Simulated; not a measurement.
# Where La_Al puts its levels in the gap of AlN (F-43m)

Aim: at which Fermi levels does La_Al in AlN (F-43m) change its charge? The model is a cell of 54 host atoms with 1 Al taken out and 1 La put in.

Method: place-levels on r2SCAN runs: charge-transition levels and formation energies with image-charge correction and potential alignment at the atomic sites; PAW set soft_1.

## (1) Starting point

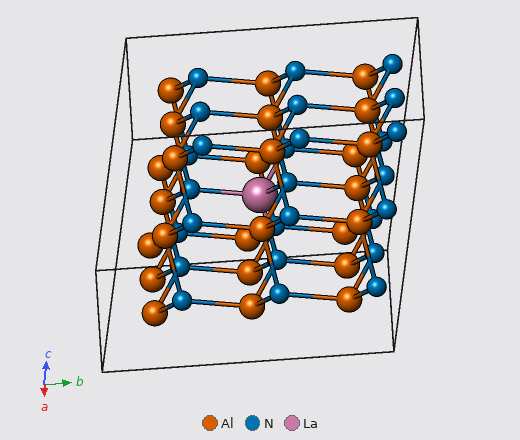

The starting structure, seen slightly off an axis (aluminium orange, nitrogen blue, lanthanum pink).

The cell holds 54 atoms: 26 Al, 27 N and 1 La. Its edges and angles: a = 9.269 Å, b = 9.269 Å, c = 9.269 Å, α = 60.0°, β = 60.0°, γ = 60.0°. It derives from AlN (space group F-43m). Nearest the centre at fractional (0.333, 0.667, 0.667): La35 at 0.00 Å, N34 at 1.89 Å, N30 at 1.89 Å, N18 at 1.89 Å, N36 at 1.89 Å, Al23 at 3.09 Å, Al31 at 3.09 Å, Al5 at 3.09 Å.

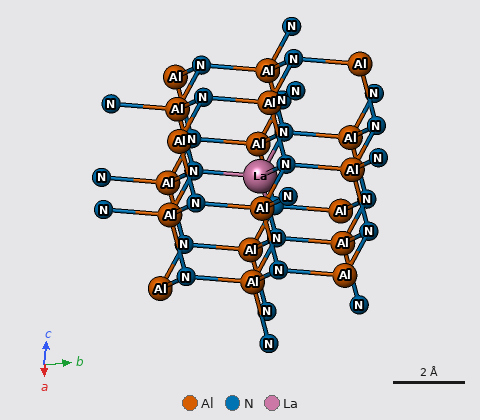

The atoms within 5 Å of the centre.

Coordinates:

```xyz
54
Lattice="0.0000 6.5542 6.5542 6.5542 0.0000 6.5542 6.5542 6.5542 0.0000" Properties=species:S:1:pos:R:3 pbc="T T T"
Al    0.0000    0.0000    0.0000
N     1.0924    1.0924    1.0924
Al    2.1847    2.1847    0.0000
N     3.2771    3.2771    1.0924
Al    4.3695    4.3695    0.0000
N     5.4618    5.4618    1.0924
Al    2.1847    0.0000    2.1847
N     3.2771    1.0924    3.2771
Al    4.3695    2.1847    2.1847
N     5.4618    3.2771    3.2771
Al    6.5542    4.3695    2.1847
N     7.6466    5.4618    3.2771
Al    4.3695    0.0000    4.3695
N     5.4618    1.0924    5.4618
Al    6.5542    2.1847    4.3695
N     7.6466    3.2771    5.4618
Al    8.7389    4.3695    4.3695
N     9.8313    5.4618    5.4618
Al    0.0000    2.1847    2.1847
N     1.0924    3.2771    3.2771
Al    2.1847    4.3695    2.1847
N     3.2771    5.4618    3.2771
Al    4.3695    6.5542    2.1847
N     5.4618    7.6466    3.2771
Al    2.1847    2.1847    4.3695
N     3.2771    3.2771    5.4618
Al    4.3695    4.3695    4.3695
N     5.4618    5.4618    5.4618
Al    6.5542    6.5542    4.3695
N     7.6466    7.6466    5.4618
Al    4.3695    2.1847    6.5542
N     5.4618    3.2771    7.6466
Al    6.5542    4.3695    6.5542
N     7.6466    5.4618    7.6466
La    8.7389    6.5542    6.5542
N     9.8313    7.6466    7.6466
Al    0.0000    4.3695    4.3695
N     1.0924    5.4618    5.4618
Al    2.1847    6.5542    4.3695
N     3.2771    7.6466    5.4618
Al    4.3695    8.7389    4.3695
N     5.4618    9.8313    5.4618
Al    2.1847    4.3695    6.5542
N     3.2771    5.4618    7.6466
Al    4.3695    6.5542    6.5542
N     5.4618    7.6466    7.6466
Al    6.5542    8.7389    6.5542
N     7.6466    9.8313    7.6466
Al    4.3695    4.3695    8.7389
N     5.4618    5.4618    9.8313
Al    6.5542    6.5542    8.7389
N     7.6466    7.6466    9.8313
Al    8.7389    8.7389    8.7389
N     9.8313    9.8313    9.8313
```

Known beforehand: the electronic dielectric constant, 4.64, and the static one, 8.51, computed on the host (DFPT, PBEsol, on the r2SCAN cell), and a cell off the functional's own equilibrium shifts the ionic part.

The cell's shortest repeat is 9.3 Å.

## (2) The runs of each charge state

A transition level is the Fermi level at which two charge states cost the same, so each charge needs its own total energy, at its own relaxed structure.

Random displacements of about 0.05 Å break the site symmetry at the start, so that the relaxation can reach a distorted minimum if there is one. Forces are taken at one point at (¼, ¼, ¼). The cell holds 1 electron more than the neutral one, with a uniform background that keeps it neutral on the whole. The electron count is odd, so at least one spin is unpaired; this run locks the moment at 1 μB.

The sampling was tested on the host first: at the k-points planned (1x1x1 shifted 0.25 0.25 0.25) its energy lies 0.045 eV an atom from the dense-mesh value, so the final energies take a denser sampling.

One state's input; the others differ in charge, spin, start and seed, and in occupations where the table says so.

Contents of qm1_M1.relax/input.yaml:

```yaml
crystal:
  lattice:
    - [0.0, 2.18472995, 2.18472995]
    - [2.18472995, 0.0, 2.18472995]
    - [2.18472995, 2.18472995, 0.0]
  atoms:
    - { symbol: Al, position: [0.0, 0.0, 0.0] }
    - { symbol: "N", position: [0.25, 0.25, 0.25] }
  supercell: [3, 3, 3]
  defects: [{ substitution: { at: 34, symbol: La } }]
total_charge: -1
basis:
  ecutwfc: 500
  xc_grid: 2
hamiltonian:
  xc: r2scan
  pseudopotentials: { kind: paw, paw: { folder: soft_1 } }
kpoints:
  mp_grid: { grid: [1, 1, 1], shift: [0.25, 0.25, 0.25] }
magnetization:
  spin_polarized: true
  initial_magnetization: 1
  spin_locking: { lock_magnetization: hard }
scf:
  occupations: { method: fixed }
  max_iter: 100
output:
  forces: true
  charged_corrections: { epsilon: 4.64, static_epsilon: 8.51 }
relax:
  f_tol: 0.02
  max_steps: 80
  random_displacement: { amplitude: 0.05, seed: 264 }
checkpoint:
  write: "../qm1_M1.relax.run"
  compress: false
  write_wavefunctions: true
  write_every: 100000
```

The run is started by

```sh
> dft run input.yaml --threads 4 --pin off --max-ram 7536MiB --backend cpu --events-out ev --progress --plain --runs-dir out
```

The relaxed structure is kept and the sampling changed to a 2×2×2 shifted mesh.

The run of this state that the levels use, under r2SCAN:

Contents of qm1_M1.point/input.yaml:

```yaml
crystal:
  checkpoint: "../qm1_M1.relax.run"
  host: checkpoint
total_charge: -1
basis:
  ecutwfc: 500
  xc_grid: 2
hamiltonian:
  xc: r2scan
  pseudopotentials: { kind: paw, paw: { folder: soft_1 } }
kpoints:
  mp_grid: { grid: [2, 2, 2], shift: [0.5, 0.5, 0.5] }
magnetization:
  spin_polarized: true
  initial_magnetization: 1
  spin_locking: { lock_magnetization: hard }
scf:
  occupations: { method: fermi_dirac, width: 0.01 }
  max_iter: 100
output:
  forces: true
  eigenvalues: true
  charged_corrections:
    epsilon: 4.64
    static_epsilon: 8.51
    defect_position: [0.333333, 0.666667, 0.666667]
  eigenstates: { localisation: true }
  populations: true
  efg: {}
  band_densities: [{ bands: [v1, v1] }, { bands: [c1, c1] }]
  write_density: true
  write_potential: true
  volumetric_format: npy
checkpoint:
  read: "../qm1_M1.relax.run"
  write: "../qm1_M1.point.run"
  compress: false
  write_wavefunctions: false
  write_every: 100000
```

Relaxations under r2SCAN at one point at (¼, ¼, ¼); times on 4 threads of Intel Xeon Platinum 8559C (Emerald Rapids), shared host:

| charge | moment (μB) | occupations | outcome | steps | largest displacement against the far atoms (Å) | time |
| --- | --- | --- | --- | --- | --- | --- |
| −1 | 1 | fixed | converged | 17 | 0.43 | 2.7 min |
| 0 | 0 | fixed | converged | 6 | 0.34 | 26 s |
| +1 | 1 | fixed | converged | 17 | 0.53 | 2.6 min |

Single points under r2SCAN at a 2×2×2 shifted mesh; times on 4 threads of Intel Xeon Platinum 8559C (Emerald Rapids), shared host:

| charge | moment (μB) | occupations | outcome | time |
| --- | --- | --- | --- | --- |
| −1 | 1 | fermi-dirac | converged | 61 s |
| 0 | 0 | fermi-dirac | converged | 19 s |
| +1 | 1 | fermi-dirac | converged | 53 s |

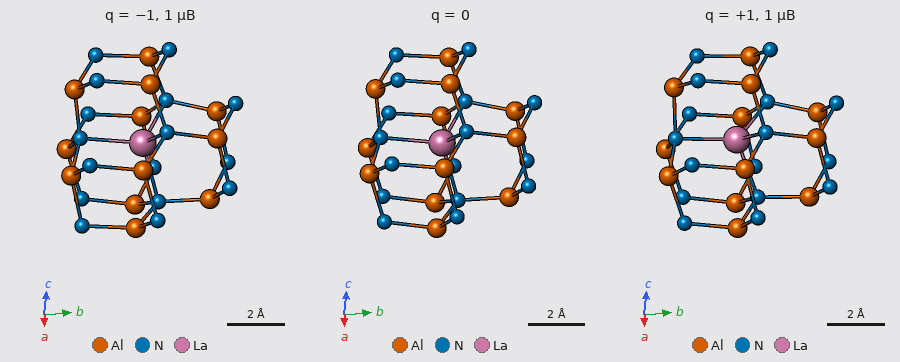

The structures near the centre after relaxation with r2SCAN, by charge.

Distances (Å) from La35 to the nearest atoms after relaxation with r2SCAN:

| charge | moment (μB) | 1. | 2. | 3. | 4. | 5. | 6. |
| --- | --- | --- | --- | --- | --- | --- | --- |
| −1 | 1 | N 2.23 | N 2.23 | N 2.25 | N 2.25 | Al 3.12 | Al 3.12 |
| 0 | 0 | N 2.22 | N 2.22 | N 2.22 | N 2.25 | Al 3.12 | Al 3.12 |
| +1 | 1 | N 2.20 | N 2.21 | N 2.24 | N 2.26 | Al 3.01 | Al 3.02 |

## (3) Levels against the band edges, r2SCAN

A charged cell interacts with its images and the background, and its potential has another zero than the host's. place-levels removes the first by a point-charge model, screened by the static dielectric constant since the ions have relaxed around the charge, and the second by comparing potentials at atoms far from the defect.

The host is a run of the defect-free crystal in the same cutoffs, grids and k-points, so that basis and sampling errors cancel in part in the differences. The host is run in a cell of 2 atoms on a matching mesh. Its band edges are searched through the zone by a band path, so the gap is smaller than, or equal to, that on the mesh. Chemical potentials are energies per atom of Al (fcc) and La (dhcp), run with the same functional and cutoff.

Contents of levels.point.yaml:

```yaml
host:
  run: host.point.run
states: [qm1_M1.point.run, q0.point.run, qp1_M1.point.run]
geometry_from:
  qm1_M1.point.run: qm1_M1.relax.run
  q0.point.run: q0.relax.run
  qp1_M1.point.run: qp1_M1.relax.run
  host.point.run: host.relax.run
chemical_potentials:
  Al:
    energy: -540.418346
    dataset: <sha256 of the dataset>
  La:
    energy: -6264.872275
    dataset: "<sha256 of the dataset>"
epsilon: 4.64
static_epsilon: 8.51
vertical:
  - { from: qm1_M1.point.run, to: qm1_M1.point_neutral.run }
  - { from: qp1_M1.point.run, to: qp1_M1.point_neutral.run }
```

The run is started by

```sh
> dft place-levels levels.point.yaml -- --threads 4 --pin off --max-ram 7536MiB
```

Numbers of over 12 decimals in the logs are rounded to 6 here.

Output:

```text
[... repeated set-up lines and file paths are left out, and long positions are rounded to six places ...]
(+1/0) 0.686 eV above the valence edge, 3.232 eV under the conduction edge
(0/-1) 4.447 eV above the valence edge (+4.655 eV without the band-filling correction), in the conduction band
formation energy of charge +1: +3.661 eV with the Fermi level at the valence edge
formation energy of charge 0: +4.347 eV with the Fermi level at the valence edge
formation energy of charge -1: +8.794 eV with the Fermi level at the valence edge
vertical -1 to 0: no energy, since no alignment is typed
  the change from vertical[0].from (qm1_M1.point.run) to vertical[0].to (qm1_M1.point_neutral.run): by its potential at epsilon 4.64 it stands at 0.640 0.595 0.595, with an rms radius of about 2.7 Å (1.7 1.4 1.4 Å across the planes of the cell's vectors); [...]
vertical +1 to 0: no energy, since no alignment is typed
  the change from vertical[1].from (qp1_M1.point.run) to vertical[1].to (qp1_M1.point_neutral.run): by its potential at epsilon 4.64 it stands at 0.410 0.580 0.752, with an rms radius of about 2.5 Å (1.1 2.2 0.5 Å across the planes of the cell's vectors); [...]
  edges by r2scan, gap 3.918 eV; the host is sampled to repeats of 18.54 Å
  the defect's cells are sampled to repeats of 18.54 Å, like sampling
  charge +1: -30795.3283 eV with its correction of +0.821 eV, at epsilon 8.51, aligned at sites: +0.5254 eV, mean over 19 atomic sites at or beyond 4.63 Å from the host's site at [0.3332, 0.6666, 0.6666] by the defect at [0.3333, 0.6667, 0.6667], with [...]
  charge 0: +0.000 eV for its dipole among its images, +0.000 omitted
  charge -1: -30776.5855 eV with its correction of -0.349 eV, at epsilon 8.51, aligned at sites: +0.6450 eV, mean over 19 atomic sites at or beyond 4.63 Å from the host's site at [0.3332, 0.6666, 0.6666] by the defect at [0.3333, 0.6667, 0.6667], with [...]
  of states[2] (qp1_M1.point.run): it parts from the run at its places by a charge that spreads by about 2.2 Å along one vector (1.3 Å or more is wide), by its potential at epsilon 4.64, taken for that of held ions (one typed too small widens it), where the [...]
  of states[1] (q0.point.run): its alignment with the host at atomic sites is doubtful: the mean over the far sites moves by +0.3339 eV from their farther parts to their nearer, more than 0.05 eV. [...]
  of states[0] (qm1_M1.point.run): it parts from the run at its places by a charge that spreads by about 1.7 Å along one vector (1.3 Å or more is wide), by its potential at epsilon 4.64, taken for that of held ions (one typed too small widens it), where the [...]
  of vertical[0].from (qm1_M1.point.run): stability_check_not_made; [...]
  of vertical[1].from (qp1_M1.point.run): stability_check_not_made; [...]
```

It took 0.26 s on 4 threads of Intel Xeon Platinum 8559C (Emerald Rapids), shared host.

Levels between the charges placed, in eV above the valence top:

|  | gap (eV) | (+1/0) | (0/−1) |
| --- | --- | --- | --- |
| r2SCAN | 3.92 | 0.69 | 4.45 |

Corrections by state:

| charge | moment (μB) | image terms and alignment (eV) | band filling (eV) | ε used | over the lowest of its charge, as the program ranks them, band filling apart (eV) |
| --- | --- | --- | --- | --- | --- |
| +1 | 1.0 | 0.821 | - | 8.51 | 0.000 |
| 0 | 0.0 | 0.000 | - | - | 0.000 |
| −1 | 1.0 | -0.349 | -0.208 | 8.51 | 0.000 |

The charged structures listed were also run neutral, and place-levels reads from each pair, by the potential or the spins, how wide the charge is by which they differ; that can be the carrier of either run.

| charge | rms radius (Å) | spread where it is widest against the cell (Å) | wide from (Å) | reading |
| --- | --- | --- | --- | --- |
| +1 | 2.5 | 2.22 | 1.31 | wide |
| −1 | 2.7 | 1.73 | 1.31 | wide |

The neutral runs of these pairs need not share the spin of the lowest neutral state, and very wide values only mean spread over the cell.

From the program's caveats on the states, each cut to its opening words:

- charge +1 (1 μB): it parts from the run at its places by a charge that spreads by about 2.2 Å along one vector (1.3 Å or more is wide), by its potential at epsilon 4.64, taken [...]
- charge +1 (1 μB): its alignment with the host at atomic sites is doubtful: the mean over the far sites moves by +0.1586 eV from their farther parts to their nearer, more than [...]
- charge +1 (1 μB), −1 (1 μB): flagged: stability check not made
- charge 0: its alignment with the host at atomic sites is doubtful: the mean over the far sites moves by +0.3339 eV from their farther parts to their nearer, more than [...]
- charge −1 (1 μB): it parts from the run at its places by a charge that spreads by about 1.7 Å along one vector (1.3 Å or more is wide), by its potential at epsilon 4.64, taken [...]
- charge −1 (1 μB): a band-filling correction moves a carrier to the host's band edge, which changes its energy by -0.208 eV
- charge −1 (1 μB): its alignment with the host at atomic sites is doubtful: the mean over the far sites moves by +0.3470 eV from their farther parts to their nearer, more than [...]
- charge −1 (1 μB): the host's ions (past the first shell or, of a walk that freed a part, those that it held) aren't shown at rest: they stand up to 0.103 Å off their sites, 1.69 [...]

The host's formation energy from the elements is -1.603 eV per atom; it sets how far the chemical potentials can move.

Limit set by the element alone; other compounds of these elements are not counted. Chemical potentials from the elements' reference states: Al 0.00 eV, N -3.21 eV, La 0.00 eV. Formation energies (Al-rich), with the Fermi level at the valence top and at the conduction bottom (gap 3.92 eV):

| charge | at valence top (eV) | at conduction bottom (eV) | correction included (eV) |
| --- | --- | --- | --- |
| +1 | 3.66 | 7.58 | 0.82 |
| 0 | 4.35 | 4.35 | 0.00 |
| −1 | 8.79 | 4.88 | -0.56 |

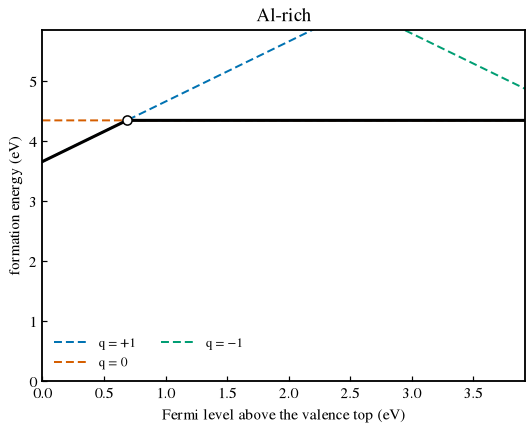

Formation energy against Fermi level; the thick line follows the lowest charge state and circles mark the transition levels.

Limit set by the element alone; other compounds of these elements are not counted. Chemical potentials from the elements' reference states: N 0.00 eV, Al -3.21 eV, La 0.00 eV. Formation energies (N-rich), with the Fermi level at the valence top and at the conduction bottom (gap 3.92 eV):

| charge | at valence top (eV) | at conduction bottom (eV) | correction included (eV) |
| --- | --- | --- | --- |
| +1 | 0.46 | 4.37 | 0.82 |
| 0 | 1.14 | 1.14 | 0.00 |
| −1 | 5.59 | 1.67 | -0.56 |

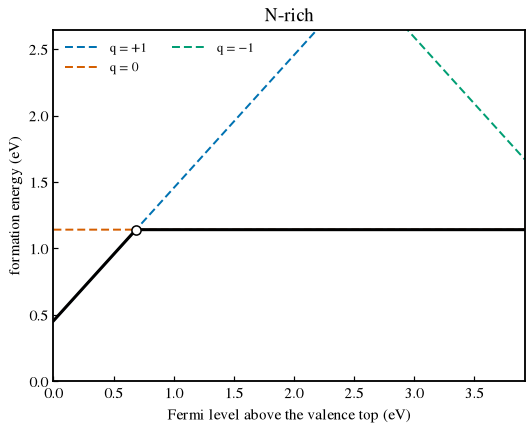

Formation energy against Fermi level; the thick line follows the lowest charge state and circles mark the transition levels.

The charge transition levels (eV, zero at the valence-band top of the host):

|  | conduction bottom | valence top |
| --- | --- | --- |
| La_Al | 3.92 | 0.00 |

|  | level | energy (eV) |
| --- | --- | --- |
| La_Al | (+1/0) | 0.69 |

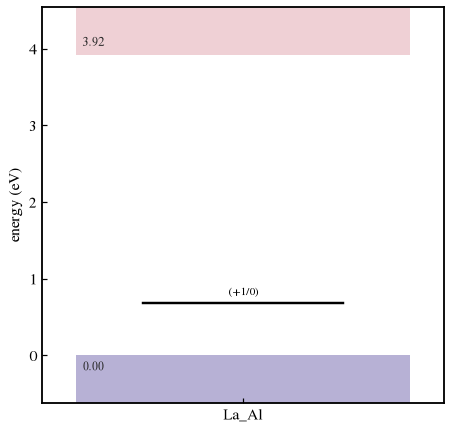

Charge transition levels. Shaded: valence and conduction bands.

## (4) Effect of the sampling

The relaxations' own energies give the levels at their sampling, for comparison.

Contents of levels.relax_mesh.yaml:

```yaml
host:
  run: host.relax.run
states: [qm1_M1.relax.run, q0.relax.run, qp1_M1.relax.run]
chemical_potentials:
  Al:
    energy: -540.418346
    dataset: <sha256 of the dataset>
  La:
    energy: -6264.872275
    dataset: "<sha256 of the dataset>"
```

The run is started by

```sh
> dft place-levels levels.relax_mesh.yaml -- --threads 4 --pin off --max-ram 7536MiB
```

Output:

```text
(+1/0) 0.709 eV above the valence edge, 3.161 eV under the conduction edge
[...]
formation energy of charge +1: +3.169 eV with the Fermi level at the valence edge
formation energy of charge 0: +3.878 eV with the Fermi level at the valence edge
formation energy of charge -1: +8.210 eV with the Fermi level at the valence edge
  edges by r2scan, gap 3.870 eV; the host is sampled to repeats of 9.27 Å
[... the lines on each state left out ...]
```

Wall time 0.08 s (4 threads).

Levels between neighbouring charges, in eV above the valence top:

|  | gap (eV) | (+1/0) | (0/−1) |
| --- | --- | --- | --- |
| one point at (¼, ¼, ¼) | 3.87 | 0.71 | 4.33 |
| a 2×2×2 shifted mesh | 3.92 | 0.69 | 4.45 |

Going from one point at (¼, ¼, ¼) to a 2×2×2 shifted mesh moves the levels that carry no band-filling term by up to 0.02 eV and formation energies against the elements by up to 0.58 eV; band-filling terms, which differ between samplings, are in these energies.

## (5) Results

```
gap of the host                                                          : 3.92 eV (r2SCAN)
level (plus 1/0)                                                         : 0.69 eV above the valence top
level (0/minus 1)                                                        : 4.45 eV above the valence top, past the conduction bottom (4.66 eV above the valence top without the band-filling term)
lowest of the charges placed, just above the valence top (0.02 eV)       : +1
lowest of the charges placed, just below the conduction bottom (0.02 eV) : 0
lowest formation energy at mid-gap of the charges run, Al-rich           : 4.35 eV
lowest formation energy at mid-gap of the charges run, N-rich            : 1.14 eV
```

What this shows: Of the charges placed (−1, 0 and +1), the lowest changes at 0.69 eV (+1/0) above the valence top, in a gap of 3.92 eV. (+1/0) lies nearer to a band edge than the share of the finite-size correction in it (0.82 eV), and that correction holds for a localised charge alone. Charges above +1 were not placed, so these runs say nothing of levels that involve them. States placed: +1 at 1 μB; 0 at 0 μB; −1 at 1 μB. Other spin states or structures, where not listed, weren't placed. The program finds carriers beyond a band edge of the host and adds a band-filling term at charge −1 (-0.21 eV); steps to such a charge show no bound level, and a defect level inside a band would be read the same way. La is taken at its element; compounds, which aren't counted here, bound the chemical potentials and would shift these formation energies. Going from one point at (¼, ¼, ¼) to a 2×2×2 shifted mesh moves the levels that carry no band-filling term by up to 0.02 eV and formation energies against the elements by up to 0.58 eV; band-filling terms, which differ between samplings, are in these energies. The program doubts the alignment of potentials for at least one state, a sign that the cell is small. Keep in mind: r2SCAN makes the gap too small and tends to spread out bound carriers; where a gas molecule sets a chemical potential or the host's formation energy, its binding is uncorrected; spin–orbit coupling, which can matter with heavy atoms, is left out; force components of up to 0.31 eV/Å remain in a run at the final settings.

[Logs are printed without paths, hosts, clocks, repeated set-up lines and the standing remarks that a program may print on its own settings, such as how far it seeks lower states.]

[Hosts, paths, dates, database ids (printed as entryN), source tags and the programs' standing remarks are cut or masked in the printed files.]

[Where a table of states has a column of steps, it counts the stored structures, which are thinned; the runs took as many ionic steps or more.]

[A defect's name tells the site on which it was built; relaxed atoms can leave that site.]

[For some hosts the program warned that the k-mesh of the response run may be too coarse for force constants and the static dielectric constant; such warnings are not shown here.]
